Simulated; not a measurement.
# CaHBr (layers cut from the bulk crystal): band gap by G0W0 on PBEsol, part 2 of 3

How far does one-shot GW move the PBEsol gap of CaHBr (layers cut from the bulk crystal)?

PBEsol, then G0W0 on it, plane waves, PAW. Known limits of the many-body steps: finite bands, screening cutoff and k mesh; no spin-orbit coupling in G0W0; screening cutoff under 40 eV in some runs.

So far. Step 2 (Relaxation): The program's warnings for this run: band table not solved further.

### Step 3. The PBEsol band structure

Levels along a band path and on the mesh show where this functional puts the band edges.

This step: DFT, PBEsol, plane waves, PAW; PAW set soft_1.

The cell differs from the one that the last finished run ended in (c 53.500 → 48.500 Å).

input.yaml

```yaml
crystal:
  lattice:
    - [3.7578415835, 0.0, 0.0]
    - [0.0, 3.7578415835, 0.0]
    - [0.0, 0.0, 48.5]
  atoms:
    - { symbol: Br, position: [0.0, 0.5, 0.3695835134] }
    - { symbol: Ca, position: [0.5, 0.0, 0.3970131459] }
    - { symbol: H, position: [0.5, 0.5, 0.4230615292] }
    - { symbol: H, position: [0.0, 0.0, 0.4230615292] }
    - { symbol: Ca, position: [0.0, 0.5, 0.4491791566] }
    - { symbol: Br, position: [0.5, 0.0, 0.4750535833] }
    - { symbol: Br, position: [0.0, 0.5, 0.5249464167] }
    - { symbol: Ca, position: [0.5, 0.0, 0.5508208434] }
    - { symbol: H, position: [0.5, 0.5, 0.5769384708] }
    - { symbol: H, position: [0.0, 0.0, 0.5769384708] }
    - { symbol: Ca, position: [0.0, 0.5, 0.6029868541] }
    - { symbol: Br, position: [0.5, 0.0, 0.6304164866] }
  periodic: [true, true, false]
kpoints:
  mp_grid: { grid: [6, 6, 1] }
  band_path:
    path: [[0, 0, 0], [0.5, 0, 0], [0.5, 0.5, 0], [0, 0.5, 0], [0, 0, 0]]
    npoints: 10
hamiltonian:
  xc: pbesol
  pseudopotentials: { kind: paw, paw: { folder: soft_1 }, xc_functional: pbe }
scf:
  occupations: { method: fermi_dirac, width: 0.02 }
  n_extra_bands: 8
output:
  eigenvalues: true
  forces: true
  stress: true
  write_density: true
  write_potential: true
  elf: true
  volumetric_format: npy
```

Started as:

```
> dft run input.yaml --threads 2 --pin off --max-ram 92160MiB --backend cuda --events-out ev --progress --plain --runs-dir out --devices 1 --max-vram 13GiB
```

Numbers of over 12 decimals in the logs are rounded to 6 here.

The log of the run:

```text
[...]
GPUs: using 1 of 1 available (devices: 1).
[...]
GPU FFT provider: cuFFT
GPU libraries: cuBLAS 13.8.2, cuFFT 12.4.0, cuSOLVER 12.3.4
Crystal: 12 atoms, lattice volume = 684.887 Å³
Basis set: ecut = 420 eV, 13363 PW (Γ), exchange–correlation on 54×54×720 points (8 copies of the dense FFT grid, shifted against one another)
Bands: 44, of which v1, the nominal top of the filled ones, is band 36 counted from 1 (35 counted from 0)
Symmetry: 16 space group operations
[...]
k-points: 10 of 36
[...]
GPU buffer pool allocated for 262440 grid points (all kernels)
[...]
SCF iter   1: F=—  HF=-18202.324606 eV  |F-HF|=—  |Δ(HF+E_count)|=         —  Δρ=2.51e-2  dr2=8.47e0  ethr=3.10e-3  ⟨swp⟩=26.9  Hψ=4265  notcnv=0
[...]
SCF iter   9: F=-18199.823600 eV  HF=-18199.823600 eV  |F-HF|=1.13e-8  |Δ(HF+E_count)|=   5.75e-7  Δρ=1.30e-6  dr2=1.19e-8  ethr=1.39e-10  ⟨swp⟩=31.6  Hψ=5421  notcnv=0
SCF 1 converged in 9 iterations: F = -18199.823600 eV  dr2 = 1.19e-8
[...]
NSCF: frozen V_eff on 41 k-points
SCF converged after 9 iterations
Free energy (F): -18199.823600 eV
[...]
Internal energy: -18199.823600 eV  (E = F + TS)
E sigma→0 (E₀):  -18199.823600 eV
Fermi energy:    -4.765801 eV
[...]
--- Forces (eV/Å), atoms counted from 1 ---
  atom   1  Br    -0.00000000     0.00000000    -0.06973730
  atom   2  Ca     0.00000000     0.00000000    -0.06667543
  atom   3  H      0.00000000     0.00000000    -0.00419789
  atom   4  H      0.00000000     0.00000000    -0.00419789
  atom   5  Ca     0.00000000     0.00000000    -0.02986512
  atom   6  Br     0.00000000     0.00000000     0.00688237
  atom   7  Br     0.00000000     0.00000000    -0.00688237
  atom   8  Ca     0.00000000     0.00000000     0.02986512
  atom   9  H      0.00000000     0.00000000     0.00419789
  atom  10  H      0.00000000     0.00000000     0.00419789
  atom  11  Ca     0.00000000     0.00000000     0.06667543
  atom  12  Br     0.00000000     0.00000000     0.06973730
  max |Σ_I F_I| component: 0.00e0 eV/Å
--- 2D stress c σ (N/m, compression-positive) ---
        2.741583       0.000000       0.000000
        0.000000       2.741583       0.000000
        0.000000       0.000000       0.000000
  P = ½ c Tr σ = 2.7416 N/m
--- Band table (eV; the first three rows and the last of 10) ---
  k-point 0: bands = [... 32 lower, -7.4511, -6.8614, -6.8549, -6.8151, -2.8227, -2.7084, -2.0524, -1.9695 (-1.9695°), ... 4 higher]
  k-point 1: bands = [... 32 lower, -7.1495, -6.9536, -6.8248, -6.7369, -2.3998, -2.3029, -2.1447, -1.8063, ... 4 higher]
  k-point 2: bands = [... 32 lower, -7.2427, -7.2325, -6.9474, -6.8766, -2.3024, -2.0286, -1.8746, -1.8234, ... 4 higher]
  k-point 9: bands = [... 32 lower, -7.7231, -7.7231, -7.6829, -7.6829, -2.4696, -2.4696, -1.8768, -1.8768, ... 4 higher]
  ° read free of the cell's end (the report's vacuum.weakly_bound_levels)
```

Elapsed: 10 s, on 1 × NVIDIA H100 80GB HBM3 (shared by 6 runs) with 2 threads of AMD EPYC 7R13 (Zen 3), shared host; peak memory 1.2 GiB.

In the SCF lines HF is the Harris–Foulkes energy and dr2 the Hartree energy of the density residual, in eV; the loop may stop once dr2 is under the threshold and the program's other checks hold. Hψ counts applications of the Hamiltonian.

Numbers from this step:

```yaml
filled_bands: 36
gap: 3.914 eV
valence_top_at: k = (0.000, 0.167, 0.000)
conduction_bottom_at: Γ
least_direct_gap: 3.992 eV
cell_height: 48.5 Å
thickness_between_outer_atoms: 12.65 Å
ionisation_potential_top_face: 6.737 eV
electron_affinity_top_face: 2.823 eV
```

Over mesh and path the gap is 3.914 eV, from k = (0.000, 0.167, 0.000) to k = Γ. The least direct gap found is 3.992 eV, at k = Γ.

The electronic bands at the labelled points (eV, zero at the top of the highest nominally filled band):

```csv
point,band 33,band 34,band 35,band 36,band 37,band 38,band 39,band 40
Γ,-0.71,-0.12,-0.12,-0.08,3.91,4.03,4.68,4.77
X,-0.65,-0.65,-0.27,-0.27,4.60,4.60,4.88,4.88
S,-0.99,-0.99,-0.95,-0.95,4.27,4.27,4.86,4.86
Y,-0.65,-0.65,-0.27,-0.27,4.60,4.60,4.88,4.88
Γ,-0.71,-0.12,-0.12,-0.08,3.91,4.03,4.68,4.77
```

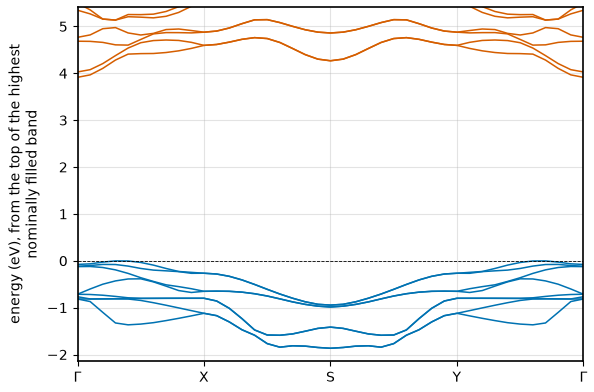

Electronic bands along the path; lines of filled and empty bands in two colours.

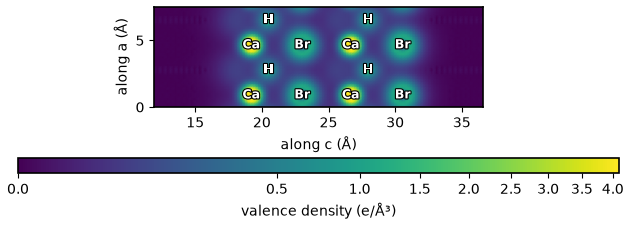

Valence density in the ca plane at fractional y = 0.000, with atoms of Ca and H and Br within 0.2 Å of it. It is the smooth field of the valence electrons, not physical close to the nuclei. The map starts off the cell's origin, so that atoms lie inside it. The colour scale is stretched toward low values. The far vacuum is left out of the map.

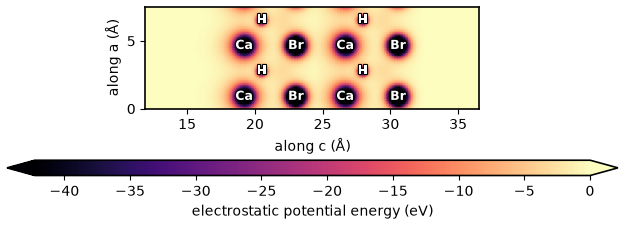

Electrostatic potential energy in the ca plane at fractional y = 0.000, with atoms of Ca and H and Br within 0.2 Å of it. With pseudopotentials it is smooth inside the atoms' cores, unlike the true potential. The map starts off the cell's origin, so that atoms lie inside it. The far vacuum is left out of the map.

### Step 4. G0W0 on the 6×6×1 mesh

G0W0 replaces the xc potential by a self-energy built once from the orbitals of the start. Levels are corrected in the window of bands that the input names, at points of the mesh.

This step: G0W0 on PBEsol, plane waves, PAW; PAW set soft_1.

input.yaml, the sections that differ from step 3:

```yaml
kpoints:
  mp_grid: { grid: [6, 6, 1] }
scf:
  occupations: { method: fixed }
  convergence: { dr2_threshold: 1.0e-10 }
gw:
  n_empty_bands: 814
  ecut_chi: 65.0
  qp_bands: [v4, c4]
  qp_kpoints: band_edges
  screening: { model: contour_deformation }
# crystal, hamiltonian: as in step 3
# output: removed
```

The log of the run:

```text
GPUs: using 1 of 1 available (devices: 1).
[...]
GPU FFT provider: cuFFT
GPU libraries: cuBLAS 13.8.2, cuFFT 12.4.0, cuSOLVER 12.3.4
Crystal: 12 atoms, lattice volume = 684.887 Å³
Basis set: ecut = 420 eV, 13363 PW (Γ)
Bands: 48, of which v1, the nominal top of the filled ones, is band 36 counted from 1 (35 counted from 0)
Symmetry: 16 space group operations
[...]
k-points: 10 of 36
[...]
GPU buffer pool allocated for 262440 grid points (all kernels)
[...]
SCF iter   1: F=—  HF=-18202.326928 eV  |F-HF|=—  |Δ(HF+E_count)|=         —  Δρ=2.51e-2  dr2=8.42e0  ethr=3.10e-3  ⟨swp⟩=9.9  Hψ=2806  notcnv=0  defer=101
[...]
SCF iter  12: F=-18199.823592 eV  HF=-18199.823592 eV  |F-HF|=5.82e-11  |Δ(HF+E_count)|=  7.28e-12  Δρ=3.16e-8  dr2=5.99e-12  ethr=1.00e-12  ⟨swp⟩=1.8  Hψ=1385  notcnv=0
SCF 1 converged in 12 iterations: F = -18199.823592 eV  dr2 = 5.99e-12
[...]
the band table was solved once the SCF had ended and its energy, with any forces and stress, was formed, with the checks that follow a solve (2695 applications of the Hamiltonian). They found nothing against the state; the energy, forces and stress were not computed again (output.eigenvalues in the input reference)
[...]
WARN: eigensolver did not converge (k=0): 2 band(s) unlocked after 6 eigensolves, warm-restarted (20 sweeps on the last) at ethr=1.24e-11 eV (storage-precision floor; scheduled 1.00e-12 eV) (lowest unlocked band 853, counted from 0; max residual 7.19e-4 eV among the unlocked bands, 7.19e-4 eV over every band; other slots of this pass that fall short are told together in one closing line; warning suppressed until the next SCF loop or pass starts)
G₀W₀ screening: q 1/10
[... further progress lines ...]
SCF converged after 12 iterations
Free energy (F): -18199.823592 eV
[...]
Internal energy: -18199.823592 eV  (E = F + TS)
E sigma→0 (E₀):  -18199.823592 eV
Fermi energy:    -6.736880 eV
[...]
--- Band table (eV; the first three rows and the last of 10) ---
  k-point 0: bands = [... 32 lower, -7.4510, -6.8613, -6.8548, -6.8150, -2.8227, -2.7083, -2.0524, -1.9695 (-1.9695°), ... 8 higher]
  k-point 1: bands = [... 32 lower, -7.1494, -6.9535, -6.8247, -6.7369, -2.3998, -2.3028, -2.1447, -1.8062, ... 8 higher]
  k-point 2: bands = [... 32 lower, -7.2427, -7.2325, -6.9473, -6.8766, -2.3023, -2.0286, -1.8746, -1.8234, ... 8 higher]
  k-point 9: bands = [... 32 lower, -7.7230, -7.7230, -7.6829, -7.6829, -2.4695, -2.4695, -1.8767, -1.8767, ... 8 higher]
  ° read free of the cell's end (the report's vacuum.weakly_bound_levels)
--- G₀W₀: contour deformation, 6 samples at zero and on the imaginary axis and 1 off it, 36 q-points, 814 empty bands' worth ---
  eigenvalues of the whole cell's RPA ε∞ on this k-mesh (on a slab, of 1 + 4πα/V) = 1.2376, 1.9417, 1.9417; static W/v taken at q = 0 is 0.625428
  band pass: the eigensolver left bands unlocked in 1 slot; of largest residual, k=0: 1 band unlocked, the lowest band 854 (counted from 1), max residual 7.19e-4 eV over all its bands; `*` marks the rows of those k-points, and any row can be off: every row's sums read bands of every k-point
  gw.qp_kpoints: band_edges: 10 of 10 stored k-points solved, in 2 passes; an edge of the gap read off the rows below is read off those points alone
    ik  band        ε_KS         Σx   Σc(E_QP)       V_xc       Z   E_QP_lin       E_QP  E_QP is
     0    33     -7.4510   -19.9249     2.3602   -16.4861  0.7963    -8.5442    -8.5294  root *
     0    34     -6.8613   -14.4556     1.7361   -11.6703  0.7880    -7.9239    -7.9105  root *
     0    35     -6.8548   -14.4716     1.7420   -11.6787  0.7880    -7.9192    -7.9057  root *
     0    36     -6.8150   -18.4181     2.2155   -15.0609  0.7940    -7.9739    -7.9568  root *
     0    37     -2.8227    -6.6312    -4.0378   -12.2375  0.8146    -1.2237    -1.2543  root *
     0    38     -2.7083    -6.7245    -4.1340   -12.4923  0.8121    -1.0398    -1.0745  root *
     0    39     -2.0524    -6.3909    -4.0994   -11.9431  0.8122    -0.5702    -0.5997  root *
     0    40     -1.9695    -6.5136    -3.6401   -11.3310  0.8275    -0.7761    -0.7922  root *
     1    33     -7.1494   -18.0029     2.2676   -14.5169  0.7902    -8.3888    -8.3677  root
     1    34     -6.9535   -16.2336     2.0530   -13.0394  0.7886    -8.1117    -8.0946  root
     1    35     -6.8247   -15.4408     1.9055   -12.4382  0.7890    -7.9367    -7.9218  root
     1    36     -6.7369   -17.4072     2.0789   -14.2231  0.7922    -7.8574    -7.8421  root
     1    37     -2.3998    -6.7499    -4.1457   -12.4842  0.8117    -0.7778    -0.8112  root
     1    38     -2.3028    -7.0053    -4.2034   -12.8753  0.8091    -0.5978    -0.6362  root
     1    39     -2.1447    -6.8097    -4.2089   -12.6505  0.8081    -0.4744    -0.5127  root
     1    40     -1.8062    -7.0211    -4.2866   -13.0158  0.8068    -0.0551    -0.0981  root
     2    33     -7.2427   -15.9028     2.1894   -12.5017  0.7846    -8.4751    -8.4543  root
     2    34     -7.2325   -16.9615     2.2473   -13.4784  0.7857    -8.4909    -8.4682  root
     2    35     -6.9473   -17.6842     2.2175   -14.2820  0.7905    -8.1510    -8.1320  root
     2    36     -6.8766   -17.3427     2.1337   -14.0979  0.7909    -8.0034    -7.9877  root
     2    37     -2.3023    -6.6946    -4.2413   -12.5733  0.8087    -0.6271    -0.6649  root
     2    38     -2.0286    -6.6390    -4.2351   -12.5631  0.8072    -0.2964    -0.3395  root
     2    39     -1.8746    -7.2805    -4.3316   -13.2938  0.8064    -0.1523    -0.1929  root
     2    40     -1.8234    -6.6851    -4.3234   -12.7065  0.8060    -0.0809    -0.1254  root
     3    33     -7.3881   -16.8754     2.2906   -13.3448  0.7842    -8.6513    -8.6280  root
     3    34     -7.3881   -16.8754     2.2906   -13.3448  0.7842    -8.6513    -8.6280  root
     3    35     -7.0028   -17.5709     2.2072   -14.2048  0.7899    -8.1797    -8.1617  root
     3    36     -7.0028   -17.5709     2.2072   -14.2048  0.7899    -8.1797    -8.1617  root
     3    37     -2.1410    -6.3946    -4.2969   -12.3523  0.8080    -0.4391    -0.4802  root
     3    38     -2.1410    -6.3946    -4.2969   -12.3523  0.8080    -0.4391    -0.4802  root
     3    39     -1.8595    -7.0487    -4.4030   -13.1932  0.8038    -0.0715    -0.1181  root
     3    40     -1.8595    -7.0487    -4.4030   -13.1932  0.8038    -0.0715    -0.1181  root
     4    33     -7.0310   -18.3560     2.2700   -14.8910  0.7915    -8.2458    -8.2261  root
     4    34     -6.9507   -15.2386     1.9774   -12.1280  0.7864    -8.1005    -8.0838  root
     4    35     -6.8846   -15.5569     1.9696   -12.4722  0.7878    -8.0155    -7.9998  root
     4    36     -6.8842   -18.5578     2.2561   -15.1534  0.7922    -8.0500    -8.0324  root
     4    37     -2.1288    -6.8816    -4.2216   -12.7342  0.8079    -0.4598    -0.4978  root
     4    38     -1.8955    -7.1604    -4.3112   -13.2227  0.8050    -0.0989    -0.1443  root
     4    39     -1.8639    -7.3510    -4.3687   -13.4770  0.8037    -0.0605    -0.1066  root
     4    40     -1.7907    -7.4732    -4.4076   -13.6706  0.8021     0.0482    -0.0009  root
     5    33     -7.2492   -16.7707     2.2389   -13.3082  0.7847    -8.4949    -8.4728  root
     5    34     -7.2475   -15.9647     2.1911   -12.5855  0.7843    -8.4553    -8.4355  root
     5    35     -7.0726   -17.2208     2.2029   -13.8741  0.7884    -8.2339    -8.2163  root
     5    36     -7.0568   -17.6820     2.2286   -14.2716  0.7890    -8.2579    -8.2385  root
     5    37     -2.0919    -6.8610    -4.2754   -12.7732  0.8067    -0.4162    -0.4551  root
     5    38     -1.8908    -6.8208    -4.3297   -12.8337  0.8057    -0.1651    -0.2075  root
     5    39     -1.7132    -6.9770    -4.3164   -13.0091  0.8053     0.0475     0.0026  root
     5    40     -1.6275    -6.4531    -4.3112   -12.4868  0.8056     0.1430     0.0949  root
[...]
8    37     -2.1617    -6.4810    -4.0996   -11.9841  0.8123    -0.7318    -0.7581  root
     8    38     -2.1617    -6.4810    -4.0996   -11.9841  0.8123    -0.7318    -0.7581  root
     8    39     -1.7080    -6.9910    -4.1516   -12.6568  0.8061    -0.1596    -0.1937  root
     8    40     -1.7080    -6.9910    -4.1516   -12.6568  0.8061    -0.1596    -0.1937  root
     9    33     -7.7230   -15.6712     2.4940   -11.8959  0.7754    -9.0302    -9.0043  root
     9    34     -7.7230   -15.6712     2.4940   -11.8959  0.7754    -9.0302    -9.0043  root
     9    35     -7.6829   -15.7082     2.4537   -11.9940  0.7763    -8.9680    -8.9433  root
     9    36     -7.6829   -15.7082     2.4537   -11.9940  0.7763    -8.9680    -8.9433  root
     9    37     -2.4695    -6.2407    -3.9170   -11.4080  0.8180    -1.2003    -1.2192  root
     9    38     -2.4695    -6.2407    -3.9170   -11.4080  0.8180    -1.2003    -1.2192  root
     9    39     -1.8767    -6.9287    -3.9755   -12.2791  0.8103    -0.4757    -0.5019  root
     9    40     -1.8767    -6.9287    -3.9755   -12.2791  0.8103    -0.4757    -0.5019  root
```

The job ended after 75 s (1 × NVIDIA H100 80GB HBM3 (shared by 6 runs) with 2 threads; peak memory 4.2 GiB).

This step gave:

| Item | Value |
| --- | --- |
| bands summed | 850 |
| plane waves in the screening matrix | 875 |
| q-points in the mesh | 36 |
| G0W0 gap over the corrected points | 6.588 eV |
| k of the valence top | 0, 0.1667, 0 |
| k of the conduction bottom | 0, 0, 0 |
| starting gap on the mesh | 3.914 eV |
| Z at the valence top | 0.7922 |
| Z at the conduction bottom | 0.8146 |
| least direct G0W0 gap over the corrected points | 6.651 eV |

Over all 10 irreducible mesh points the G0W0 gap is 6.588 eV, from k = (0.000, 0.167, 0.000) to k = Γ. The PBEsol gap of this run on the mesh is 3.914 eV. The two states that bound the G0W0 gap lie that far apart at the start, so the correction of the gap is 6.588 − 3.914 = +2.674 eV. The program's warnings for this run: eigensolver not converged.

Labels follow the order of the start: v1 is the top filled band, c1 the lowest empty one; levels that stay degenerate share a row, the window can cut a multiplet, doubted levels are not marked in this list, bands outside the window were not corrected, and the list may be a part of the corrected levels. Levels before and after the correction, in eV, zero at the valence-band top of each column:

```csv
,conduction bottom,valence top
Kohn-Sham,3.91,0.00
G0W0,6.59,0.00
```

```csv
,level,occupation,energy (eV)
Kohn-Sham,Γ v3,2,-0.124
Kohn-Sham,Γ v2,2,-0.118
Kohn-Sham,Γ v1,2,-0.078
Kohn-Sham,Γ c1,0,3.914
Kohn-Sham,Γ c2,0,4.029
Kohn-Sham,Γ c3,0,4.684
Kohn-Sham,(0 0.167 0) v3,2,-0.217
Kohn-Sham,(0 0.167 0) v2,2,-0.088
Kohn-Sham,(0 0.167 0) v1,2,0.000
Kohn-Sham,(0 0.167 0) c1,0,4.337
Kohn-Sham,(0 0.167 0) c2,0,4.434
Kohn-Sham,(0 0.167 0) c3,0,4.592
G0W0,Γ v3,2,-0.068
G0W0,Γ v2,2,-0.064
G0W0,Γ v1,2,-0.115
G0W0,Γ c1,0,6.588
G0W0,Γ c2,0,6.768
G0W0,Γ c3,0,7.242
G0W0,(0 0.167 0) v3,2,-0.253
G0W0,(0 0.167 0) v2,2,-0.080
G0W0,(0 0.167 0) v1,2,0.000
G0W0,(0 0.167 0) c1,0,7.031
G0W0,(0 0.167 0) c2,0,7.206
G0W0,(0 0.167 0) c3,0,7.329
```

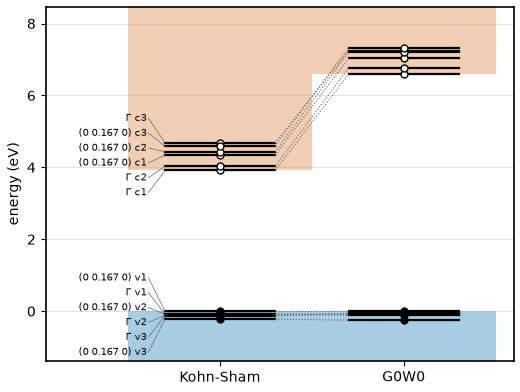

Levels before and after the correction. Shaded: valence and conduction bands. Filled marks are occupied levels, open marks empty ones.

The parts of the quasiparticle energy for the two states that bound the G0W0 gap, in eV on the run's own scale (QP = start + Σx + Σc − Vxc, with Σc at the quasiparticle energy):

| edge | k | band | start | Σx | Σc | Vxc | Z | QP |
| --- | --- | --- | --- | --- | --- | --- | --- | --- |
| valence top | (0.000, 0.167, 0.000) | 36 | −6.737 | −17.407 | 2.079 | −14.223 | 0.792 | −7.842 |
| conduction bottom | Γ | 37 | −2.823 | −6.631 | −4.038 | −12.238 | 0.815 | −1.254 |

(Part 2 of 3 ends here.)

[Paths, hosts, dates, memory and timing lines, banners, echoed tables and standing remarks are left out of the program output.]

[Logs are printed without paths, hosts, clocks, repeated set-up lines and the standing remarks that a program may print on its own settings, such as how far it seeks lower states.]

[Runs of the session that timed out or met a known fault of the program may be left out.]

[Cells called generated may have been cut or substituted from an entry of the Crystallography Open Database or the Materials Project.]

[Hosts, paths, dates, database ids (printed as entryN), source tags and the programs' standing remarks are cut or masked in the printed files.]
